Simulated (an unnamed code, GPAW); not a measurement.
**Optical response of a layer of Te2Pt (model structure)**

Aim: how much light one layer of Te2Pt (model structure) absorbs, and at which energies. The cell was made here by substitution or stacking, whether or not such a phase is known. The cell is first relaxed with the unnamed code.

Main program and level: GPAW 26.7.0; DFT, PBE, plane-wave PAW (GPAW data sets), scalar-relativistic, RPA, optical limit.

## 1. Starting point

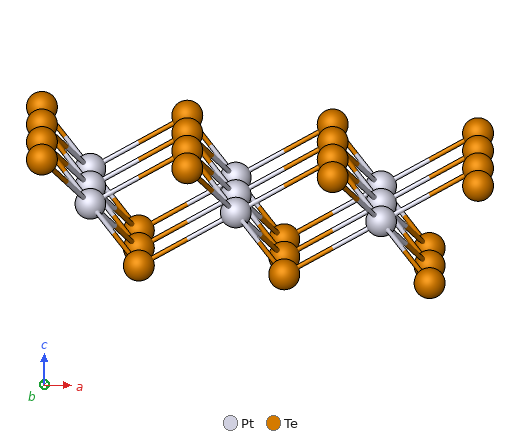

Start, viewed nearly edge on; platinum light grey, tellurium orange. 3×3×1 cells are drawn. Bonds to atoms that aren't drawn are left out. Some periodic images of atoms are drawn too.

The cell holds 3 atoms: 1 Pt and 2 Te. Cell: a = 4.010 Å, b = 4.010 Å, c = 28.893 Å, α = 90.0°, β = 90.0°, γ = 120.0°. All Pd replaced by Pt in a single layer of Te2Pd. Vacuum lies along c. The height across the vacuum is the one that the program set for its solve, not the one typed.

## 2. Relaxation

The structure was built or cut out here, so it is relaxed before any spectrum is computed.

This step: DFT, PBE, plane-wave PAW, default files, scalar-relativistic, relaxation (unnamed code).

input.yaml reads:

```yaml
crystal:
  lattice:
    - [4.0102384325, 2.9e-09, 0.0]
    - [-2.0051192188, 3.4729683564, 0.0]
    - [0.0, 0.0, 18.5631]
  atoms:
    - { symbol: Pt, position: [0.3333333333, 0.6666666667, 0.5] }
    - { symbol: Te, position: [0.0, 0.0, 0.56858834] }
    - { symbol: Te, position: [0.6666666667, 0.3333333333, 0.43141166] }
  periodic: [true, true, false]
kpoints:
  mp_grid: { grid: [7, 7, 1] }
scf:
  occupations: { method: fermi_dirac, width: 0.05 }
hamiltonian:
  xc: pbe
output:
  forces: true
  stress: true
  write_density: true
  write_potential: true
  elf: true
  volumetric_format: npy
relax:
  f_tol: 0.02
  max_steps: 50
  cell: {}
```

Launch:

```console
dft run input.yaml --threads 1 --pin off --max-ram 4096MiB --backend cpu --events-out ev --progress --plain --runs-dir out
```

Numbers of over 12 decimals in the logs are rounded to 6 here.

Output:

```text
Warning: crystal.periodic: the lattice vector that does not repeat stood 0.000° off the slab's normal, 18.563 Å along it as the deck builds it. The run solves the slab on a vector along the normal, 28.893 Å long, with every atom where it was (on the deck's vector they left 16.02 Å outside them, and the widest stretch free of ions among them is 1.27 Å). A fractional position that the run reports is one of the run's ce [...]
crystal.periodic: the lattice vector that does not repeat stood 0.000° off the slab's normal, 18.563 Å along it as the deck builds it. The run solves the slab on a vector along the normal, 28.893 Å long, with every atom where it was (on the deck's vector they left 16.02 Å outside them, and the widest stretch free of ions among them is 1.27 Å). A fractional position that the run reports is one of the run's cell, which [...]
Engine: dft, aarch64-unknown-linux-gnu
Pseudopotentials: kind: paw
Pseudopotential: Pt, paw, valence charge 18, recommended cutoff 420 eV (normal), Pt.paw
Pseudopotential: Te, paw, valence charge 16, recommended cutoff 420 eV (normal), Te.paw
Functional definition: PBE
  parameter kappa = 0.804
  parameter beta = 0.066725
  exchange = pbe_x(kappa = kappa, mu = beta*pi^2/3)
  correlation = pbe_c(beta = beta)
Crystal: 3 atoms, lattice volume = 402.403 Å³
Basis set: ecut = 420 eV, 7873 PW (Γ), exchange–correlation on 54×54×400 points (8 copies of the dense FFT grid, shifted against one another)
Bands: 30, of which v1, the nominal top of the filled ones, is band 25 counted from 1 (24 counted from 0)
Symmetry: 12 space group operations
Space group: P-3m1 (ITA 164), of the structure as read, at distance tolerance 7.4e-5 Å
k-points: 8 of 49
Non-local potential: Pt, projectors of the file, l = 0: 3, l = 1: 2, l = 2: 2, l = 3: 1
Non-local potential: Te, projectors of the file, l = 0: 2, l = 1: 2, l = 2: 2, l = 3: 2
PAW form: soft (Blöchl's): semilocal exchange-correlation on the pseudo side does not see the compensation charge
PAW one-centre angular grid: Pt, 590 points (default); XC on 64 Gauss nodes
PAW one-centre angular grid: Te, 590 points (default); XC on 64 Gauss nodes
Initial density: superposition of atomic densities (neutral atoms: chi_scale 0, normalization atom), corrected by the library's trained network
Initial wavefunctions: pseudopotential atomic-orbital guess
Functional: x = pbe(κ = 0.804, μ = 0.219515), c = pbe(β = 0.066725)
SCF iter   1: F=—  HF=-26483.850578 eV  |F-HF|=—  |Δ(HF+E_count)|=         —  Δρ=1.34e-3  dr2=8.68e-3  ethr=1.77e-3  ⟨swp⟩=15.1  Hψ=1778  notcnv=0
preconditioner: auto → Resta (q_TF=auto, 1.927 Å⁻¹)  ε∞=2.0  [insulator: Δε(μ)=1.010 eV  Ē_g=8.675 eV  σ=0.050 eV  W_gap=1.00  n_scr=58 (ndim 8)  ℏωp=8.7 eV  f_vac=0.773  D(μ)=0.00/eV (n_scr^D=0)  ε∞_Penn≈2.0  vacuum switching on, ρ_ref=5.5e-3 e/Å³]
SCF iter   2: F=—  HF=-26483.849293 eV  |F-HF|=—  |Δ(HF+E_count)|=   1.28e-3  Δρ=6.63e-4  dr2=3.25e-3  ethr=1.74e-5  ⟨swp⟩=3.8  Hψ=692  notcnv=0  defer=1
SCF iter   3: F=—  HF=-26483.849172 eV  |F-HF|=—  |Δ(HF+E_count)|=   1.21e-4  Δρ=3.78e-4  dr2=5.03e-4  ethr=6.50e-6  ⟨swp⟩=3.2  Hψ=456  notcnv=0  defer=1
SCF iter   4: F=—  HF=-26483.849385 eV  |F-HF|=—  |Δ(HF+E_count)|=   2.13e-4  Δρ=1.39e-4  dr2=4.37e-5  ethr=1.01e-6  ⟨swp⟩=3.0  Hψ=414  notcnv=0  defer=1
SCF iter   5: F=—  HF=-26483.849433 eV  |F-HF|=—  |Δ(HF+E_count)|=   4.77e-5  Δρ=3.95e-5  dr2=5.02e-6  ethr=8.74e-8  ⟨swp⟩=3.1  Hψ=445  notcnv=0  defer=1
SCF iter   6: F=—  HF=-26483.849440 eV  |F-HF|=—  |Δ(HF+E_count)|=   7.52e-6  Δρ=5.00e-6  dr2=1.57e-7  ethr=1.00e-8  ⟨swp⟩=3.5  Hψ=522  notcnv=0  defer=1
SCF iter   7: F=-26483.849440 eV  HF=-26483.849440 eV  |F-HF|=4.14e-9  |Δ(HF+E_count)|=   1.39e-7  Δρ=7.02e-7  dr2=2.28e-9  ethr=2.00e-10  ⟨swp⟩=14.6  Hψ=2194  notcnv=0
SCF 1 converged in 7 iterations: F = -26483.849440 eV  dr2 = 2.28e-9
  greatest PAW one-centre occupation: 1.000 electrons in one spin orbital (limit 2), on the Pt atom at site 0 (counted from 0), in its partial waves of l = 0
relax step   1: F+E_penalty+E_count = -26483.84944020 eV  Δ(F+E_penalty+E_count) = +0.000e0 eV  max|allowed force component| = 1.445e0 eV/Å  Δτ_max = 0.0000 Å  P = +3.974 N/m  Ω = 402.403 Å³  fix = [c, alpha, beta]  reactions: c +0.000 N/m  (7 SCF iters, dr2 threshold 1.00e-7 eV, accepted)
Crystal: 3 atoms, lattice volume = 407.131 Å³
Basis set: ecut = 420 eV, 7993 PW (Γ), exchange–correlation on 54×54×400 points (8 copies of the dense FFT grid, shifted against one another)
Initial density: handed on by an earlier stage of this run
Initial wavefunctions: those handed on with the density
iter 1 solved again at ethr=1.26e-4 eV; its pass at ethr=3.10e-3 eV (dr2=6.30e-2 eV) is discarded
SCF iter   1: F=—  HF=-26483.960615 eV  |F-HF|=—  |Δ(HF+E_count)|=         —  Δρ=4.60e-3  dr2=6.62e-2  ethr=1.26e-4  ⟨swp⟩=2.2  Hψ=1705  notcnv=0
preconditioner: auto → Resta (q_TF=auto, 1.924 Å⁻¹)  ε∞=2.2  [insulator: Δε(μ)=0.661 eV  Ē_g=8.024 eV  σ=0.050 eV  W_gap=1.00  n_scr=58 (ndim 8)  ℏωp=8.6 eV  f_vac=0.758  D(μ)=0.01/eV (n_scr^D=0)  ε∞_Penn≈2.2  vacuum switching on, ρ_ref=4.7e-3 e/Å³]
SCF iter   2: F=—  HF=-26483.953056 eV  |F-HF|=—  |Δ(HF+E_count)|=   7.56e-3  Δρ=2.72e-3  dr2=2.28e-2  ethr=1.26e-4  ⟨swp⟩=4.2  Hψ=555  notcnv=0
SCF iter   3: F=—  HF=-26483.954002 eV  |F-HF|=—  |Δ(HF+E_count)|=   9.45e-4  Δρ=1.71e-3  dr2=1.72e-2  ethr=4.56e-5  ⟨swp⟩=2.5  Hψ=360  notcnv=0
SCF iter   4: F=—  HF=-26483.952049 eV  |F-HF|=—  |Δ(HF+E_count)|=   1.95e-3  Δρ=4.29e-4  dr2=6.81e-4  ethr=3.44e-5  ⟨swp⟩=3.0  Hψ=437  notcnv=0
SCF iter   5: F=—  HF=-26483.952075 eV  |F-HF|=—  |Δ(HF+E_count)|=   2.62e-5  Δρ=1.00e-4  dr2=3.65e-5  ethr=1.36e-6  ⟨swp⟩=3.0  Hψ=395  notcnv=0
SCF iter   6: F=—  HF=-26483.952062 eV  |F-HF|=—  |Δ(HF+E_count)|=   1.34e-5  Δρ=2.31e-5  dr2=2.76e-6  ethr=7.30e-8  ⟨swp⟩=3.4  Hψ=474  notcnv=0
SCF iter   7: F=-26483.952063 eV  HF=-26483.952063 eV  |F-HF|=7.42e-8  |Δ(HF+E_count)|=   1.17e-6  Δρ=4.58e-6  dr2=8.28e-8  ethr=6.00e-10  ⟨swp⟩=13.4  Hψ=2389  notcnv=0
SCF 2 converged in 7 iterations: F = -26483.952063 eV  dr2 = 8.28e-8
relax step   2: F+E_penalty+E_count = -26483.95206294 eV  Δ(F+E_penalty+E_count) = -1.026e-1 eV  max|allowed force component| = 7.995e-1 eV/Å  Δτ_max = 0.1949 Å  P = -2.034 N/m  Ω = 407.131 Å³  energy of the carried Pulay correction = -2.306e-4 eV  fix = [c, alpha, beta]  reactions: c -0.000 N/m  (7 SCF iters, dr2 threshold 3.00e-7 eV, accepted)
Crystal: 3 atoms, lattice volume = 406.112 Å³
Basis set: ecut = 420 eV, 7981 PW (Γ), exchange–correlation on 54×54×400 points (8 copies of the dense FFT grid, shifted against one another)
iter 1 solved again at ethr=2.33e-5 eV; its pass at ethr=3.10e-3 eV (dr2=1.17e-2 eV) is discarded
SCF iter   1: F=—  HF=-26484.023211 eV  |F-HF|=—  |Δ(HF+E_count)|=         —  Δρ=1.82e-3  dr2=9.38e-3  ethr=2.33e-5  ⟨swp⟩=2.4  Hψ=1414  notcnv=0
preconditioner: auto → Resta (q_TF=auto, 1.924 Å⁻¹)  ε∞=2.1  [insulator: Δε(μ)=0.868 eV  Ē_g=8.212 eV  σ=0.050 eV  W_gap=1.00  n_scr=58 (ndim 8)  ℏωp=8.6 eV  f_vac=0.766  D(μ)=0.00/eV (n_scr^D=0)  ε∞_Penn≈2.1  vacuum switching on, ρ_ref=4.9e-3 e/Å³]
SCF iter   2: F=—  HF=-26484.021724 eV  |F-HF|=—  |Δ(HF+E_count)|=   1.49e-3  Δρ=1.02e-3  dr2=2.53e-3  ethr=1.88e-5  ⟨swp⟩=3.2  Hψ=430  notcnv=0
SCF iter   3: F=—  HF=-26484.021777 eV  |F-HF|=—  |Δ(HF+E_count)|=   5.30e-5  Δρ=5.73e-4  dr2=1.80e-3  ethr=5.07e-6  ⟨swp⟩=2.5  Hψ=346  notcnv=0
SCF iter   4: F=—  HF=-26484.021558 eV  |F-HF|=—  |Δ(HF+E_count)|=   2.19e-4  Δρ=1.38e-4  dr2=8.86e-5  ethr=3.60e-6  ⟨swp⟩=2.9  Hψ=363  notcnv=0
SCF iter   5: F=—  HF=-26484.021526 eV  |F-HF|=—  |Δ(HF+E_count)|=   3.18e-5  Δρ=3.52e-5  dr2=3.60e-6  ethr=1.77e-7  ⟨swp⟩=3.2  Hψ=440  notcnv=0
SCF iter   6: F=—  HF=-26484.021528 eV  |F-HF|=—  |Δ(HF+E_count)|=   1.41e-6  Δρ=6.96e-6  dr2=3.36e-7  ethr=7.20e-9  ⟨swp⟩=3.5  Hψ=491  notcnv=0
SCF iter   7: F=-26484.021528 eV  HF=-26484.021528 eV  |F-HF|=9.82e-10  |Δ(HF+E_count)|=   6.63e-8  Δρ=2.05e-6  dr2=2.15e-8  ethr=6.00e-10  ⟨swp⟩=14.6  Hψ=2104  notcnv=0
SCF 3 converged in 7 iterations: F = -26484.021528 eV  dr2 = 2.15e-8
relax step   3: F+E_penalty+E_count = -26484.02152781 eV  Δ(F+E_penalty+E_count) = -6.946e-2 eV  max|allowed force component| = 3.331e-2 eV/Å  Δτ_max = 0.0782 Å  P = -0.184 N/m  Ω = 406.112 Å³  energy of the carried Pulay correction = -1.811e-4 eV  fix = [c, alpha, beta]  reactions: c -0.000 N/m  (7 SCF iters, dr2 threshold 3.00e-7 eV, accepted)
[...]
relax step   4: F+E_penalty+E_count = -26484.02177385 eV  Δ(F+E_penalty+E_count) = -2.460e-4 eV  max|allowed force component| = 4.340e-3 eV/Å  Δτ_max = 0.0018 Å  P = -0.022 N/m  Ω = 405.396 Å³  energy of the carried Pulay correction = -1.463e-4 eV  fix = [c, alpha, beta]  reactions: c -0.000 N/m  (5 SCF iters, dr2 threshold 6.93e-8 eV, accepted)
Initial wavefunctions: pseudopotential atomic-orbital guess (no wavefunctions were taken with the density)
iter 1 solved again at ethr=2.23e-6 eV; its pass at ethr=3.10e-3 eV (dr2=1.12e-3 eV) is discarded
SCF iter   1: F=—  HF=-26484.020291 eV  |F-HF|=—  |Δ(HF+E_count)|=         —  Δρ=5.04e-5  dr2=3.20e-7  ethr=2.23e-6  ⟨swp⟩=5.2  Hψ=2364  notcnv=0
eigensolver tolerance schedule: the retry pair's looser diagonalisation over-reported the residual by 3490.37 of it (diagonalisation noise at an unbounded share of the residual, at the tolerance the schedule requests for it); recorded, not acted on — ethr = c·dr2/N_el stays at c = 1.0e-1
preconditioner: auto → Resta (q_TF=auto, 1.925 Å⁻¹)  ε∞=2.1  [insulator: Δε(μ)=0.875 eV  Ē_g=8.239 eV  σ=0.050 eV  W_gap=1.00  n_scr=58 (ndim 8)  ℏωp=8.7 eV  f_vac=0.766  D(μ)=0.00/eV (n_scr^D=0)  ε∞_Penn≈2.1  vacuum switching on, ρ_ref=4.9e-3 e/Å³]
SCF iter   2: F=—  HF=-26484.021323 eV  |F-HF|=—  |Δ(HF+E_count)|=   1.03e-3  Δρ=2.54e-5  dr2=1.86e-7  ethr=6.40e-10  ⟨swp⟩=5.0  Hψ=811  notcnv=0
SCF iter   3: F=—  HF=-26484.021711 eV  |F-HF|=—  |Δ(HF+E_count)|=   3.87e-4  Δρ=1.29e-5  dr2=1.35e-7  ethr=3.73e-10  ⟨swp⟩=3.6  Hψ=416  notcnv=0
SCF iter   4: F=—  HF=-26484.021877 eV  |F-HF|=—  |Δ(HF+E_count)|=   1.67e-4  Δρ=4.32e-6  dr2=2.87e-9  ethr=2.70e-10  ⟨swp⟩=2.6  Hψ=339  notcnv=0
SCF iter   5: F=—  HF=-26484.021925 eV  |F-HF|=—  |Δ(HF+E_count)|=   4.72e-5  Δρ=1.67e-7  dr2=1.44e-10  ethr=5.75e-12  ⟨swp⟩=4.6  Hψ=508  notcnv=0
SCF iter   6: F=-26484.021925 eV  HF=-26484.021925 eV  |F-HF|=4.07e-9  |Δ(HF+E_count)|=   7.86e-9  Δρ=5.32e-8  dr2=1.18e-11  ethr=1.00e-12  ⟨swp⟩=13.9  Hψ=1906  notcnv=0
SCF 5 converged in 6 iterations: F = -26484.021925 eV  dr2 = 1.18e-11
relax step   5: F+E_penalty+E_count = -26484.02192457 eV  Δ(F+E_penalty+E_count) = -1.507e-4 eV  max|allowed force component| = 4.313e-3 eV/Å  Δτ_max = 0.0000 Å  P = -0.023 N/m  Ω = 405.396 Å³  fix = [c, alpha, beta]  reactions: c -0.000 N/m  stress off target by 2.34e-2 N/m on what of the cell is left free  SCF on the basis re-selected at this cell (its energy is not comparable with the rows above)  (6 SCF iters)
basis re-selected at this cell: Δ(F+E_penalty+E_count) = -1.507e-4 eV, ΔP = -0.002 N/m vs the last step (what re-selecting the basis moved, of the pressure what is left beyond the Pulay correction that the steps carried, after the strain that the cell walked since its last selection, with what the two solves' SCF thresholds leave and, on support functions, any second-order correction that the steps lacked; it is no m [...]
SCF converged after 6 iterations
Free energy (F): -26484.021925 eV
Harris-Foulkes:  -26484.021925 eV  (|F-HF|=4.07e-9)
Internal energy: -26484.021898 eV  (E = F + TS)
E sigma→0 (E₀):  -26484.021911 eV
Entropy (-TS):   -0.000027 eV (-0.009 meV/atom)
Fermi energy:    -4.376891 eV
--- Per-component energies (eV) ---
  E_band       = -1593.716483
  E_kinetic    = 998.417192
  E_local      = -98385.726682  (includes V_loc(G=0)·N_el)
  E_nonlocal   = -421.764012
  E_hartree    = 48887.791997
  E_xc         = -510.145499
  E_vxc        = -510.759119  (∫ρ·V_xc dr)
  E_paw        = -18779.163880  (= ΣΔE_a)
  E_vpaw       = -1049.468014  (= ΣTr[D̂ρ^β])
  E_aug_tail   = -0.000131  (compensation charges beyond the density's cutoff)
  E_ewald      = 41726.569118
  E_smearing   = -0.000027  (= −TS)
  E_closure    = -0.000000  (closes the sum)
  Σ components = -26484.021925   (vs F -26484.021925, Δ=0.00e0)
--- Forces (eV/Å), atoms counted from 1 ---
  atom   1  Pt     0.00000000     0.00000000     0.00000000
  atom   2  Te     0.00000000     0.00000000     0.00431299
  atom   3  Te    -0.00000000    -0.00000000    -0.00431299
  max |Σ_I F_I| component: 5.05e-29 eV/Å
--- 2D stress c σ (N/m, compression-positive) ---
       -0.023447       0.000000      -0.000000
        0.000000      -0.023447       0.000000
       -0.000000       0.000000      -0.000000
  P = ½ c Tr σ = -0.0234 N/m
--- Band table (eV; the first three rows and the last of 8) ---
  k-point 0: bands = [... 21 lower, -6.6548, -5.4080, -4.7842, -4.7842, -2.4506, -2.4506, -0.9748, -0.6939, ... 1 higher]
  k-point 1: bands = [... 21 lower, -7.0463, -5.3808, -5.0918, -4.9922, -3.5745, -2.6922, -0.4635, -0.2571, ... 1 higher]
  k-point 2: bands = [... 21 lower, -7.5255, -6.2950, -5.7286, -5.4188, -3.8210, -2.7963, -1.0977, 0.2707, ... 1 higher]
  k-point 7: bands = [... 21 lower, -7.7488, -7.2075, -6.6204, -6.0851, -3.9095, -3.3731, -0.3463, 1.0845, ... 1 higher]
  the weakly bound empty levels are not read free of the cell's end (no_gap_told)
--- Relaxed structure (4 steps of the walk, 4 accepted, 1 SCFs on fresh bases) ---
  F+E_penalty+E_count = -26484.02192457 eV   max|allowed force component| = 4.313e-3 eV/Å   (the final SCF, on the basis selected at the relaxed cell)
  cell:  # Å, volume = 405.3961 Å³
    - [4.025124, 2.9330906073836462e-9, 0]
    - [-2.012562, 3.485860, 0]
    - [0, 0, 28.892849]
  atoms:
    - { symbol: Pt, position: [0.333333, 0.666667, 0.321240] }
    - { symbol: Te, position: [2.7342098442302216e-18, 1.224976526399656e-18, 0.369286] }
    - { symbol: Te, position: [0.666667, 0.333333, 0.273195] }
```

The job ended after 32 s (1 thread of Arm Neoverse V1, shared host; peak memory 0.55 GiB).

With the open boundary the program solves in a cell lengthened to 28.9 Å along the normal; volumes below are of that cell.

Relaxation path:

```tsv
step	energy less that of the first step (eV)	largest force component (eV/Å)	volume (Å³)
1	0.0000	1.4455	402.40
2	-0.1026	0.7995	407.13
3	-0.1721	0.0333	406.11
4	-0.1723	0.0043	405.40
5*	-0.1725	0.0043	405.40
```

Relaxation steps marked * repeat the geometry before them on a plane-wave basis chosen anew for their cell, so energy and pressure can jump there.

Forces are held to the 12 operations that the run works with; a distortion that breaks them can't arise in this run.

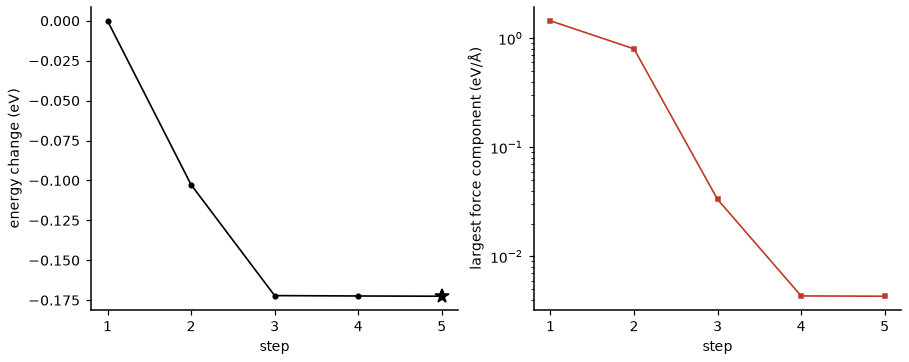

Energy and largest force along the relaxation. Stars mark steps on a basis chosen anew.

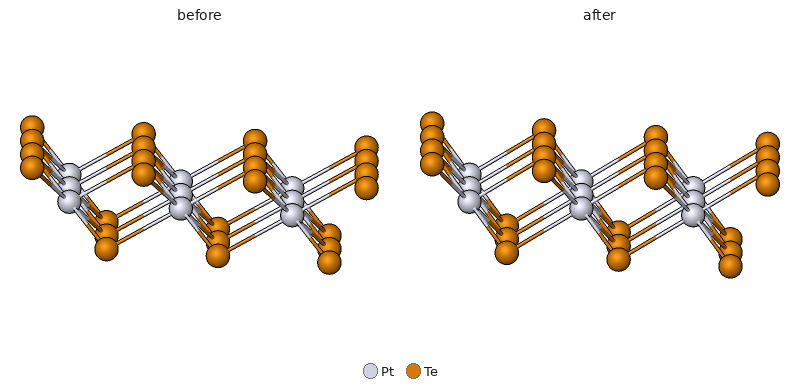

The structure before and after the relaxation, drawn at the same scale. Bonds to atoms that aren't drawn are left out.

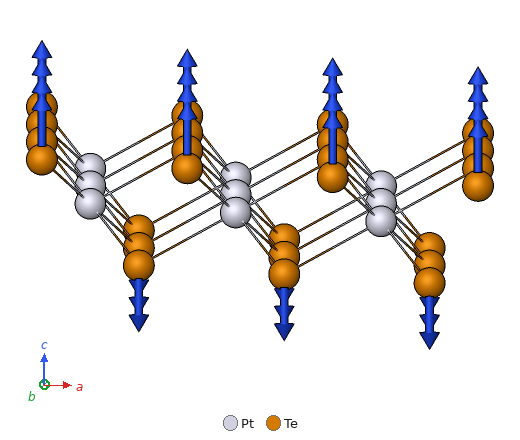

Displacements in the relaxation, exaggerated, measured against the changing cell; the longest in the cell stands for 0.11 Å. Bonds to atoms that aren't drawn are left out. 3×3×1 cells are drawn. Some periodic images of atoms are drawn too.

```tsv
cell as run	before	after	change
a (Å)	4.010	4.025	+0.4 %
b (Å)	4.010	4.025	+0.4 %
```

The atoms that moved most (Å, along periodic axes as changes of fractional coordinates times the final cell, across vacuum about the mean position):

```tsv
atom	dx	dy	dz	length
Te2	0.000	0.000	0.115	0.115
Te3	0.000	0.000	-0.115	0.115
```

Final coordinates:

```xyz
3
Lattice="4.0251 0.0000 0.0000 -2.0126 3.4859 0.0000 0.0000 0.0000 28.8928" Properties=species:S:1:pos:R:3
Pt    0.0000    2.3239    9.2816
Te    0.0000    0.0000   10.6697
Te    2.0126    1.1620    7.8934
```

The relaxation ends with a largest force component of 0.0043 eV/Å.

(Part 1 of 2 ends here.)

[Machine, clock and banner lines and Python warnings are left out of the logs.]

[Logs are printed without paths, hosts, clocks, repeated set-up lines and the standing remarks that a program may print on its own settings, such as how far it seeks lower states.]

[Hosts, paths, dates, database ids (printed as entryN), source tags and the programs' standing remarks are cut or masked in the printed files.]
